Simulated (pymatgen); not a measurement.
# Two forms of H₇BrO₃ told apart by their powder lines

H₇BrO₃ is shown here in two structures: triclinic P1 with a = 6.215 Å, b = 6.317 Å, c = 6.515 Å, α = 86.2°, β = 65.9° and γ = 88.4°, and monoclinic Cc with a = 11.915 Å, b = 5.988 Å, c = 6.306 Å and β = 93.3°; both cells were computed by DFT. Both X-ray powder patterns were calculated from the crystal structure from 2° to 30° for Cu Kα radiation (1.5418 Å) (kinematic theory, neutral, spherical atoms, the atoms at rest). Lines under 0.5 % of the strongest are left out.

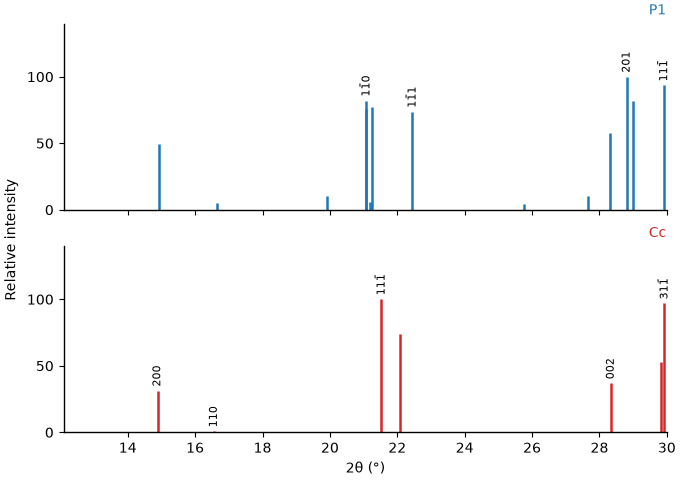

A line at 29.01° (81 %) points to P1: Cc has none within 0.6° of it. The P1 form takes 10.6 Å³ an atom, the Cc form 10.2 Å³. The simulation doesn't tell which of the two is stable.

Run times and hardware (pymatgen, X-ray powder pattern, H7BrO3): 2 runs, 2.6 to 2.7 s each, on 1 thread of Arm Neoverse N1, shared host.
